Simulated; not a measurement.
# FHO₂SW: a spread of methods and bases

Aim: run FHO₂SW under a spread of inputs, and see what each costs and gives.

The runs use an electronic-structure code, Gaussian basis; the settings change from run to run.

### Step 1. The molecule

An earlier PBE0-D4 in a triple-zeta def2 set relaxation fixed the geometry. W takes a core potential in def2 sets; no spin-orbit term is included.

SMILES `[O]=[W]([OH])([F])=[S]`, 6 atoms, charge 0, spin multiplicity 1.

Atoms are counted from 1 here; the program's logs count them from 0.

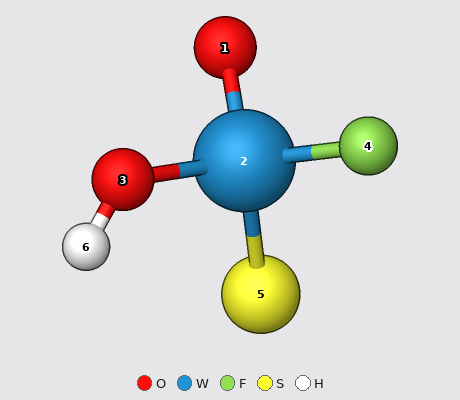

The structure; oxygen red, tungsten blue, fluorine green, sulfur yellow, hydrogen white; atoms are numbered from 1 in the order of the file.

### Step 2. RPA/ANO-RCC-VTZP

Set apart from the defaults: charge +1, multiplicity 2, atoms shaken by 0.15 Å, correlated electrons set to all.

in.yaml

```yaml
crystal:
  periodic: [false, false, false]
  atoms:
    - {symbol: O, position_ang: [1.269689, -1.159107, -1.266866]}
    - {symbol: W, position_ang: [0.604963, -0.278534, 0.010842]}
    - {symbol: O, position_ang: [-0.877718, 0.949544, -0.948220]}
    - {symbol: F, position_ang: [1.911364, 0.757031, 0.814927]}
    - {symbol: S, position_ang: [-0.606285, -1.606012, 1.434601]}
    - {symbol: H, position_ang: [-1.747365, 1.344912, -0.172330]}
basis:
  gaussian: {orbitals: ANO-RCC-VTZP}
total_charge: 1
magnetization: {spin_polarized: true, initial_magnetization: 1}
hamiltonian: {xc: {name: HF}}
correlation: {method: rpa, electrons: all}
```

Run with:

```console
$ dft run in.yaml --threads 4 --pin off --events-out ev --progress --plain --max-ram 10444MiB
```

Log:

```text
Functional definition: HF
  name "HF"
  cite "Fock, Z. Phys. 61, 126 (1930) doi:10.1007/BF01340294"
  parent pbe
  exchange = exact_x
  correlation = 0
1812 factors; integrals over basis functions are off by at most 7.9e-4 eV
mean field evaluation 1: about -456819.5184 eV, gradient 7.0e1 eV
mean field evaluation 2: about -456819.5231 eV, gradient 7.0e1 eV
mean field evaluation 4: about -456836.1258 eV, gradient 1.6e1 eV
mean field evaluation 8: about -456836.7543 eV, gradient 5.2e-1 eV
mean field evaluation 16: about -456836.8465 eV, gradient 7.2e-1 eV
mean field evaluation 32: about -456719.7119 eV, gradient 1.4e2 eV
mean field evaluation 64: about -456778.1811 eV, gradient 1.2e2 eV
mean field evaluation 96: about -456836.8061 eV, gradient 1.4e0 eV
mean field evaluation 128: about -456835.2561 eV, gradient 3.4e-1 eV
mean field evaluation 160: about -456834.5615 eV, gradient 7.1e-1 eV
mean field evaluation 192: about -456834.6212 eV, gradient 2.7e-1 eV
mean field evaluation 224: about -456836.5647 eV, gradient 2.1e-1 eV
mean field evaluation 256: about -456835.6794 eV, gradient 4.3e0 eV
mean field evaluation 288: about -456836.8771 eV, gradient 8.6e-1 eV
mean field evaluation 320: about -456836.2427 eV, gradient 2.1e0 eV
mean field evaluation 352: about -456832.0527 eV, gradient 6.6e0 eV
mean field evaluation 384: about -456836.8604 eV, gradient 2.5e-5 eV
mean field -456836.92751036 eV, -16788.4474308146 hartree, gradient 3.0e-6 eV, S^2 1.683627; 19 other end points of the search recorded, 0 dependent functions left out
reference -456836.92751036 eV, -16788.4474308146 hartree; 58, 57 occupied and 184, 185 virtual orbitals, 1812 factors
Total energy: -456912.29409369 eV, -16791.2171016667 hartree
Relativity: scalar
```

It took 7.2 min on 4 threads of Arm Neoverse V1, shared host; peak memory 1.4 GiB.

⟨S²⟩ 1.684. The spin excess of 0.93 shows a contaminated determinant.

### Step 3. wB97M-V/def2-TZVPD

This run has charge -1, multiplicity 2, density fitting with def2-universal-jkfit, high accuracy.

in.yaml

```yaml
crystal:
  periodic: [false, false, false]
  atoms:
    - {symbol: O, position_ang: [1.012166, -1.220182, -1.189740]}
    - {symbol: W, position_ang: [0.396853, -0.206929, 0.018650]}
    - {symbol: O, position_ang: [-0.889136, 0.892936, -0.765461]}
    - {symbol: F, position_ang: [1.779083, 0.783121, 0.753964]}
    - {symbol: S, position_ang: [-0.506829, -1.407355, 1.525042]}
    - {symbol: H, position_ang: [-1.750038, 1.094408, -0.388557]}
basis:
  gaussian: {orbitals: def2-TZVPD, fitting: {mean_field: def2-universal-jkfit}}
total_charge: -1
magnetization: {spin_polarized: true, initial_magnetization: 1}
hamiltonian: {xc: {name: wB97M-V}}
accuracy: high
```

Same command.

Log, cut to the lines that bear on the results:

```text
Functional definition: wB97M-V
  name "wB97M-V"
  cite "Mardirossian & Head-Gordon, J. Chem. Phys. 144, 214110 (2016) doi:10.1063/1.4952647"
  cite "Becke, J. Chem. Phys. 107, 8554 (1997) doi:10.1063/1.475007"
  cite "Vydrov & Van Voorhis, J. Chem. Phys. 133, 244103 (2010) doi:10.1063/1.3521275"
  # Of w^i u^j: cxij and so on, Table III.
[...]
  gx(w, u) = 1 - cx + cx01*u + cx10*w
  gss(w, u) = css00 + css04*u^4 + css10*w + css20*w^2 + css43*w^4*u^3
  gos(w, u) = cos00 + cos10*w + (cos20 + cos21*u)*w^2 + (cos60 + cos61*u)*w^6
[...]
      + integral(e_c_pw_mod_opposite_spin*gos(b97_w_opposite, b97_u_opposite)) + vv10(b, c)
604 factors; integrals over basis functions are off by at most 1.6e0 eV
604 factors; integrals over basis functions are off by at most 1.4e-4 eV
[...]
mean field -19493.39894925 eV, -716.3691982845 hartree, gradient 5.4e-8 eV, S^2 0.754402; 4 other end points of the search recorded, 0 dependent functions left out
reference -19493.39895133 eV, -716.3691983612 hartree; 29, 28 occupied and 189, 190 virtual orbitals, 604 factors
Total energy: -19493.39895133 eV, -716.3691983612 hartree
```

Run time: 2.4 min. Hardware: 4 threads of Arm Neoverse V1, shared host; peak memory 1.9 GiB.

⟨S²⟩ 0.754.

### Step 4. PBE-QIDH/def2-TZVPP

Set apart from the defaults: unrestricted orbitals, high accuracy.

in.yaml, as its differences from that of step 3:

```diff
@@ -10,6 +10,6 @@
 basis:
-  gaussian: {orbitals: def2-TZVPD, fitting: {mean_field: def2-universal-jkfit}}
-total_charge: -1
-magnetization: {spin_polarized: true, initial_magnetization: 1}
-hamiltonian: {xc: {name: wB97M-V}}
+  gaussian: {orbitals: def2-TZVPP}
+magnetization: {spin_polarized: true, initial_magnetization: 0}
+hamiltonian: {xc: {name: PBE-QIDH}}
 accuracy: high
+output: {forces: true}
```

Launched as before.

Log, cut to the lines that bear on the results:

```text
Functional definition: PBE-QIDH
  name "PBE-QIDH"
  cite "Brémond, Sancho-García, Pérez-Jiménez & Adamo, J. Chem. Phys. 141, 031101 (2014) doi:10.1063/1.4890314"
  cite "Perdew, Burke & Ernzerhof, Phys. Rev. Lett. 77, 3865 (1996) doi:10.1103/PhysRevLett.77.3865"
[...]
3414 factors; integrals over basis functions are off by at most 1.2e-8 eV
[...]
mean field -19466.14957141 eV, -715.3678021194 hartree, gradient 7.8e-8 eV, S^2 0.000000; 2 other end points of the search recorded, 0 dependent functions left out
8 core orbitals not correlated: weight in the atoms' cores, before any rotation towards them, 1.000 or more for the frozen orbitals, at most 0.000 for the correlated occupied ones
reference -19466.14957264 eV, -715.3678021645 hartree; 20, 20 occupied and 177, 177 virtual orbitals, 3414 factors
second order -43.91598162 eV of doubles, -0.00000000 eV of singles
[...]
Total energy: -19480.78823318 eV, -715.9057630169 hartree
Atom 0 at     1.012166    -1.220182    -1.189740 Å, force     0.028679    -0.109601    -0.077852 eV/Å
Atom 1 at     0.396853    -0.206929     0.018650 Å, force    -0.018916     0.305962     0.158485 eV/Å
Atom 2 at    -0.889136     0.892936    -0.765461 Å, force    -0.212589    -0.003246     0.106809 eV/Å
Atom 3 at     1.779083     0.783121     0.753964 Å, force    -0.085005    -0.091330    -0.055723 eV/Å
Atom 4 at    -0.506829    -1.407355     1.525042 Å, force     0.013580    -0.028527    -0.033939 eV/Å
Atom 5 at    -1.750038     1.094408    -0.388557 Å, force     0.274251    -0.073258    -0.097780 eV/Å
Dipole moment:    -0.434470     0.396330     0.057455 e Å
```

Run time: 100 s. Hardware: 4 threads of Arm Neoverse V1, shared host; peak memory 1.6 GiB.

Largest force 0.345 eV/Å, dipole 2.84 D, ⟨S²⟩ 0.000.

### Step 5. wB97M-V/def2-mTZVPP

This run has high accuracy.

in.yaml, as its differences from that of step 4:

```diff
@@ -10,5 +10,4 @@
 basis:
-  gaussian: {orbitals: def2-TZVPP}
-magnetization: {spin_polarized: true, initial_magnetization: 0}
-hamiltonian: {xc: {name: PBE-QIDH}}
+  gaussian: {orbitals: def2-mTZVPP}
+hamiltonian: {xc: {name: wB97M-V}}
 accuracy: high
```

The command is unchanged.

Log, cut to the lines that bear on the results:

```text
Functional definition: wB97M-V
  name "wB97M-V"
  cite "Mardirossian & Head-Gordon, J. Chem. Phys. 144, 214110 (2016) doi:10.1063/1.4952647"
  cite "Becke, J. Chem. Phys. 107, 8554 (1997) doi:10.1063/1.475007"
  cite "Vydrov & Van Voorhis, J. Chem. Phys. 133, 244103 (2010) doi:10.1063/1.3521275"
  # Of w^i u^j: cxij and so on, Table III.
[...]
  gx(w, u) = 1 - cx + cx01*u + cx10*w
  gss(w, u) = css00 + css04*u^4 + css10*w + css20*w^2 + css43*w^4*u^3
  gos(w, u) = cos00 + cos10*w + (cos20 + cos21*u)*w^2 + (cos60 + cos61*u)*w^6
[...]
      + integral(e_c_pw_mod_opposite_spin*gos(b97_w_opposite, b97_u_opposite)) + vv10(b, c)
2691 factors; integrals over basis functions are off by at most 3.4e-9 eV
465 factors; integrals over basis functions are off by at most 1.9e-9 eV
[...]
mean field -19491.16635887 eV, -716.2871521016 hartree, gradient 2.4e-8 eV, S^2 0.000000; 0 other end points of the search recorded, 0 dependent functions left out
[...]
reference -19491.16636355 eV, -716.2871522734 hartree; 28, 28 occupied and 112, 112 virtual orbitals, 2691 factors
Total energy: -19491.16636355 eV, -716.2871522734 hartree
Atom 0 at     1.012166    -1.220182    -1.189740 Å, force     0.123772    -0.143264    -0.247389 eV/Å
Atom 1 at     0.396853    -0.206929     0.018650 Å, force    -0.069762    -0.300457     0.186358 eV/Å
Atom 2 at    -0.889136     0.892936    -0.765461 Å, force    -0.206356     0.288451    -0.317762 eV/Å
Atom 3 at     1.779083     0.783121     0.753964 Å, force     0.347450     0.266795     0.144366 eV/Å
Atom 4 at    -0.506829    -1.407355     1.525042 Å, force    -0.096245    -0.137231     0.169177 eV/Å
Atom 5 at    -1.750038     1.094408    -0.388557 Å, force    -0.098859     0.025704     0.065249 eV/Å
Dipole moment:    -0.434937     0.424159     0.068397 e Å
```

Wall time 59 s (4 threads of Arm Neoverse V1, shared host); peak memory 1.1 GiB.

Largest force 0.476 eV/Å, dipole 2.94 D.

### Step 6. SPW92/ANO-RCC-VTZP

Options: high accuracy.

in.yaml, as its differences from that of step 5:

```diff
@@ -10,4 +10,4 @@
 basis:
-  gaussian: {orbitals: def2-mTZVPP}
-hamiltonian: {xc: {name: wB97M-V}}
+  gaussian: {orbitals: ANO-RCC-VTZP}
+hamiltonian: {xc: {name: SPW92}}
 accuracy: high
```

Launched as before.

Log, cut to the lines that bear on the results:

```text
Functional definition: SPW92
  name "SPW92"
  cite "Dirac, Proc. Camb. Phil. Soc. 26, 376 (1930) doi:10.1017/S0305004100016108"
  cite "Slater, Phys. Rev. 81, 385 (1951) doi:10.1103/PhysRev.81.385"
  cite "Perdew & Wang, Phys. Rev. B 45, 13244 (1992) doi:10.1103/PhysRevB.45.13244"
[...]
4557 factors; integrals over basis functions are off by at most 5.7e-9 eV
[...]
mean field -456682.28765537 eV, -16782.7645209622 hartree, gradient 6.1e-8 eV, S^2 0.000000; 0 other end points of the search recorded, 0 dependent functions left out
[...]
reference -456682.28766115 eV, -16782.7645211746 hartree; 58, 58 occupied and 184, 184 virtual orbitals, 4557 factors
Total energy: -456682.28766115 eV, -16782.7645211746 hartree
Relativity: scalar
Atom 0 at     1.012166    -1.220182    -1.189740 Å, force    -0.062917     0.031385     0.086215 eV/Å
Atom 1 at     0.396853    -0.206929     0.018650 Å, force    -0.058574     0.559500     0.162074 eV/Å
Atom 2 at    -0.889136     0.892936    -0.765461 Å, force     0.936146    -0.514920    -0.025737 eV/Å
Atom 3 at     1.779083     0.783121     0.753964 Å, force    -0.440498    -0.361479    -0.219324 eV/Å
Atom 4 at    -0.506829    -1.407355     1.525042 Å, force     0.157603     0.166670    -0.255705 eV/Å
Atom 5 at    -1.750038     1.094408    -0.388557 Å, force    -0.531760     0.118845     0.252476 eV/Å
Dipole moment:    -0.461492     0.400793     0.094684 e Å
```

It took 5.1 min on 4 threads of Arm Neoverse V1, shared host; peak memory 2.1 GiB.

Largest force 1.069 eV/Å, dipole 2.97 D.

### Step 7. wB97X-V/ANO-RCC-VTZP

in.yaml, as its differences from that of step 6:

```diff
@@ -11,4 +11,3 @@
   gaussian: {orbitals: ANO-RCC-VTZP}
-hamiltonian: {xc: {name: SPW92}}
-accuracy: high
+hamiltonian: {xc: {name: wB97X-V}}
 output: {forces: true}
```

The command is unchanged.

Log, cut to the lines that bear on the results:

```text
Functional definition: wB97X-V
  name "wB97X-V"
  cite "Mardirossian & Head-Gordon, Phys. Chem. Chem. Phys. 16, 9904 (2014) doi:10.1039/C3CP54374A"
  cite "Becke, J. Chem. Phys. 107, 8554 (1997) doi:10.1063/1.475007"
  cite "Vydrov & Van Voorhis, J. Chem. Phys. 133, 244103 (2010) doi:10.1063/1.3521275"
[...]
      + integral(e_c_pw_opposite_spin*poly(b97_u_opposite, cos0, cos1)) + vv10(b, c)
1807 factors; integrals over basis functions are off by at most 8.2e-4 eV
313 factors; integrals over basis functions are off by at most 1.1e-5 eV
[...]
mean field -457041.83259004 eV, -16795.9775536031 hartree, gradient 8.6e-5 eV, S^2 0.000000; 0 other end points of the search recorded, 0 dependent functions left out
[...]
reference -457041.83258670 eV, -16795.9775534803 hartree; 58, 58 occupied and 184, 184 virtual orbitals, 1807 factors
Total energy: -457041.83258670 eV, -16795.9775534803 hartree
Relativity: scalar
Atom 0 at     1.012166    -1.220182    -1.189740 Å, force    -0.305038     0.591304     0.616421 eV/Å
Atom 1 at     0.396853    -0.206929     0.018650 Å, force    -0.007577    -0.707385    -0.120116 eV/Å
Atom 2 at    -0.889136     0.892936    -0.765461 Å, force     0.244107    -0.149485     0.127635 eV/Å
Atom 3 at     1.779083     0.783121     0.753964 Å, force    -0.247297    -0.130788    -0.158830 eV/Å
Atom 4 at    -0.506829    -1.407355     1.525042 Å, force     0.288575     0.400089    -0.462658 eV/Å
Atom 5 at    -1.750038     1.094408    -0.388557 Å, force     0.027231    -0.003734    -0.002452 eV/Å
Dipole moment:    -0.441205     0.435740     0.074792 e Å
```

It took 57 s on 4 threads of Arm Neoverse V1, shared host; peak memory 1.4 GiB.

Largest force 0.907 eV/Å, dipole 3.00 D.

### Step 8. r2SCAN0/def2-mTZVPP

Options: multiplicity 3.

in.yaml, as its differences from that of step 7:

```diff
@@ -10,4 +10,4 @@
 basis:
-  gaussian: {orbitals: ANO-RCC-VTZP}
-hamiltonian: {xc: {name: wB97X-V}}
-output: {forces: true}
+  gaussian: {orbitals: def2-mTZVPP}
+magnetization: {spin_polarized: true, initial_magnetization: 2}
+hamiltonian: {xc: {name: r2SCAN0}}
```

Launched as before.

Log, cut to the lines that bear on the results:

```text
Functional definition: r2SCAN0
  name "r2SCAN0"
  cite "Bursch, Neugebauer, Ehlert & Grimme, J. Chem. Phys. 156, 134105 (2022) doi:10.1063/5.0086040"
  cite "Furness, Kaplan, Ning, Perdew & Sun, J. Phys. Chem. Lett. 11, 8208 (2020) doi:10.1021/acs.jpclett.0c02405"
  cite "Furness, Kaplan, Ning, Perdew & Sun, J. Phys. Chem. Lett. 11, 9248 (2020) doi:10.1021/acs.jpclett.0c03077"
  parent r2scan
[...]
1170 factors; their error is unknown
[...]
mean field -19487.29780417 eV, -716.1449853385 hartree, gradient 7.8e-6 eV, S^2 2.016176; 4 other end points of the search recorded, 0 dependent functions left out
reference -19487.29781261 eV, -716.1449856487 hartree; 29, 27 occupied and 111, 113 virtual orbitals, 1170 factors
Total energy: -19487.29781261 eV, -716.1449856487 hartree
```

Wall time 29 s (4 threads of Arm Neoverse V1, shared host); peak memory 0.75 GiB.

⟨S²⟩ 2.016.

### Step 9. BCCD(T)/def2-mTZVPP

Options: correlated electrons set to outside_noble_gas.

in.yaml, as its differences from that of step 8:

```diff
@@ -11,3 +11,3 @@
   gaussian: {orbitals: def2-mTZVPP}
-magnetization: {spin_polarized: true, initial_magnetization: 2}
-hamiltonian: {xc: {name: r2SCAN0}}
+hamiltonian: {xc: {name: HF}}
+correlation: {method: bccd_t, electrons: outside_noble_gas}
```

The command is unchanged.

Log, cut to the lines that bear on the results:

```text
Functional definition: HF
  name "HF"
  cite "Fock, Z. Phys. 61, 126 (1930) doi:10.1007/BF01340294"
  parent pbe
[...]
1341 factors; integrals over basis functions are off by at most 5.1e-4 eV
[...]
mean field -19426.02461188 eV, -713.8932370542 hartree, gradient 6.9e-7 eV, S^2 0.000000; 0 other end points of the search recorded, 0 dependent functions left out
12 core orbitals not correlated: weight in the atoms' cores, before any rotation towards them, 0.980 or more for the frozen orbitals, at most 0.014 for the correlated occupied ones
reference -19426.02461188 eV, -713.8932370542 hartree; 16, 16 occupied and 112, 112 virtual orbitals, 1341 factors
second order -27.67259164 eV of doubles, -0.00000000 eV of singles
cycle   1  -24.12941876 eV  change     3.5e0 eV  update   2.6e-1
[...]
cycle  13  -26.23295049 eV  change    9.3e-7 eV  update   1.3e-5
perturbative correction -1.72267204 eV, -0.0633070298 hartree
Total energy: -19453.98023441 eV, -714.9205872333 hartree
```

Run time: 26 s. Hardware: 4 threads of Arm Neoverse V1, shared host; peak memory 1.3 GiB.

### Step 10. BLYP/def2-SVPD

This run has charge +1, multiplicity 2, D4 dispersion.

in.yaml, as its differences from that of step 9:

```diff
@@ -10,4 +10,5 @@
 basis:
-  gaussian: {orbitals: def2-mTZVPP}
-hamiltonian: {xc: {name: HF}}
-correlation: {method: bccd_t, electrons: outside_noble_gas}
+  gaussian: {orbitals: def2-SVPD}
+total_charge: 1
+magnetization: {spin_polarized: true, initial_magnetization: 1}
+hamiltonian: {xc: {name: BLYP}, dispersion: d4}
```

Launched as before.

Log:

```text
Functional definition: BLYP
  name "BLYP"
  cite "Becke, Phys. Rev. A 38, 3098 (1988) doi:10.1103/PhysRevA.38.3098"
  cite "Lee, Yang & Parr, Phys. Rev. B 37, 785 (1988) doi:10.1103/PhysRevB.37.785"
  parameter beta = 0.0042
  parameter a = 0.04918
  parameter b = 0.132
  parameter c = 0.2533
  parameter d = 0.349
  exchange = b88_x(beta = beta)
  correlation = lyp_c(a = a, b = b, c = c, d = d)
1205 factors; their error is unknown
mean field evaluation 1: about -19440.9785 eV, gradient 9.6e1 eV
mean field evaluation 2: about -18971.5331 eV, gradient 2.9e2 eV
mean field evaluation 4: about -19468.4063 eV, gradient 4.2e1 eV
mean field evaluation 8: about -19475.2093 eV, gradient 5.5e0 eV
mean field evaluation 16: about -19475.2693 eV, gradient 1.7e-2 eV
mean field evaluation 32: about -19475.2600 eV, gradient 1.3e0 eV
mean field -19475.26932822 eV, -715.7029470003 hartree, gradient 1.4e-5 eV, S^2 0.757514; 5 other end points of the search recorded, 0 dependent functions left out
reference -19475.26972564 eV, -715.7029616054 hartree; 28, 27 occupied and 111, 112 virtual orbitals, 1205 factors
Total energy: -19475.58900209 eV, -715.7146947984 hartree
```

It took 6.5 s on 4 threads of Arm Neoverse V1, shared host.

⟨S²⟩ 0.758.

### Step 11. All runs side by side

```
               level  charge  multiplicity  geometry  functions  energy (eV)     time
    RPA/ANO-RCC-VTZP       1             2    shaken        242  -456912.294  7.2 min
  wB97M-V/def2-TZVPD      -1             2   relaxed        218   -19493.399  2.4 min
 PBE-QIDH/def2-TZVPP       0             1   relaxed        205   -19480.788    100 s
 wB97M-V/def2-mTZVPP       0             1   relaxed        140   -19491.166     59 s
  SPW92/ANO-RCC-VTZP       0             1   relaxed        242  -456682.288  5.1 min
wB97X-V/ANO-RCC-VTZP       0             1   relaxed        242  -457041.833     57 s
 r2SCAN0/def2-mTZVPP       0             3   relaxed        140   -19487.298     29 s
 BCCD(T)/def2-mTZVPP       0             1   relaxed        140   -19453.980     26 s
      BLYP/def2-SVPD       1             2   relaxed        139   -19475.589    6.5 s
```

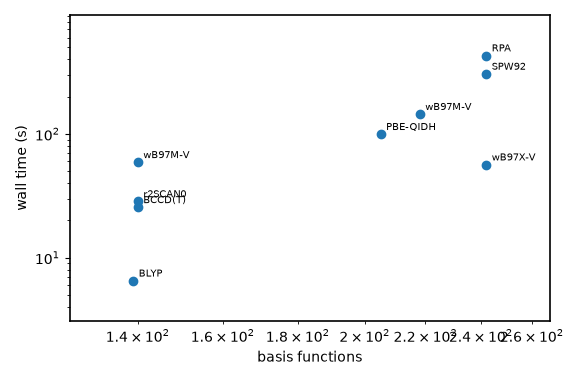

Wall time against the number of basis functions (shared host).

### Step 12. Outcome

| quantity | value |
| --- | --- |
| runs | 9 |
| quickest | BLYP/def2-SVPD, 6.5 s |
| slowest | RPA/ANO-RCC-VTZP, 7.2 min |
| spread of total energies, same state and geometry | 437587.9 eV |
| dipole, same state and geometry | 2.84 to 3.00 D |

What this shows: Run time spans a factor of 66, from BLYP/def2-SVPD to RPA/ANO-RCC-VTZP. The jobs differ in tasks and options as well as level. Total energies at one charge and spin differ by 437588 eV between levels, so only differences within one level mean anything. Some of these runs are scalar-relativistic and others not, which shifts the totals of all-electron atoms past neon by eV; core potentials, where a basis has them, take the core out of the total altogether. At the PBE0-D4/def2-TZVP geometry and in the same state, runs without warnings or point charges leave forces up to 1.07 eV/Å (SPW92/ANO-RCC-VTZP). At that geometry and state the dipole changes by 6 % between the lowest and highest value.
